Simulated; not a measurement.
# Bands of MoSi₂ along high-symmetry lines, by element

MoSi₂, tetragonal, space group I4/mmm (No. 139); a = 3.200 Å and c = 7.861 Å. Calculated with the PBE functional (a plane-wave cutoff of 420 eV and 16 × 16 × 16 k-points). The size of the dots shows how much of each state lies on each element, as shares of the weight projected on atoms.

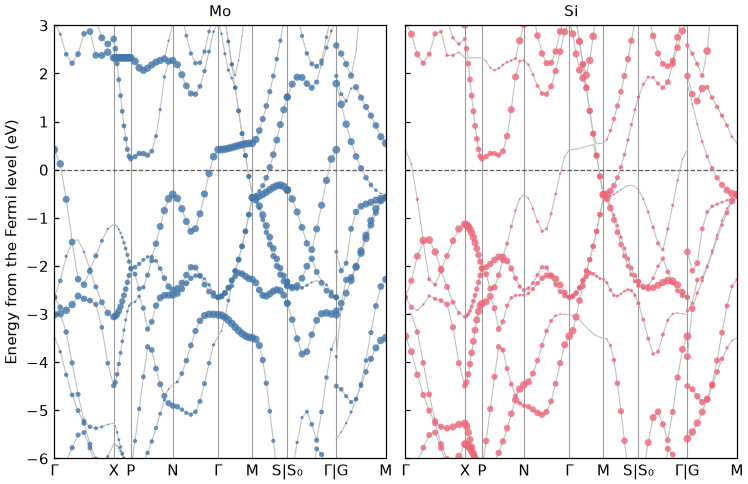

Within 0.3 eV of the Fermi level the states on these lines have 64 % of their weight on Mo and 36 % on Si. Spin–orbit coupling isn't included.

Measured cost: 30 s on 2 threads of Arm Neoverse V2, shared host (SCF, bands and DOS, PBE, Si2Mo, 3 atoms, k-mesh 16×16×16, cutoff 420 eV, dense mesh 28×28×28).
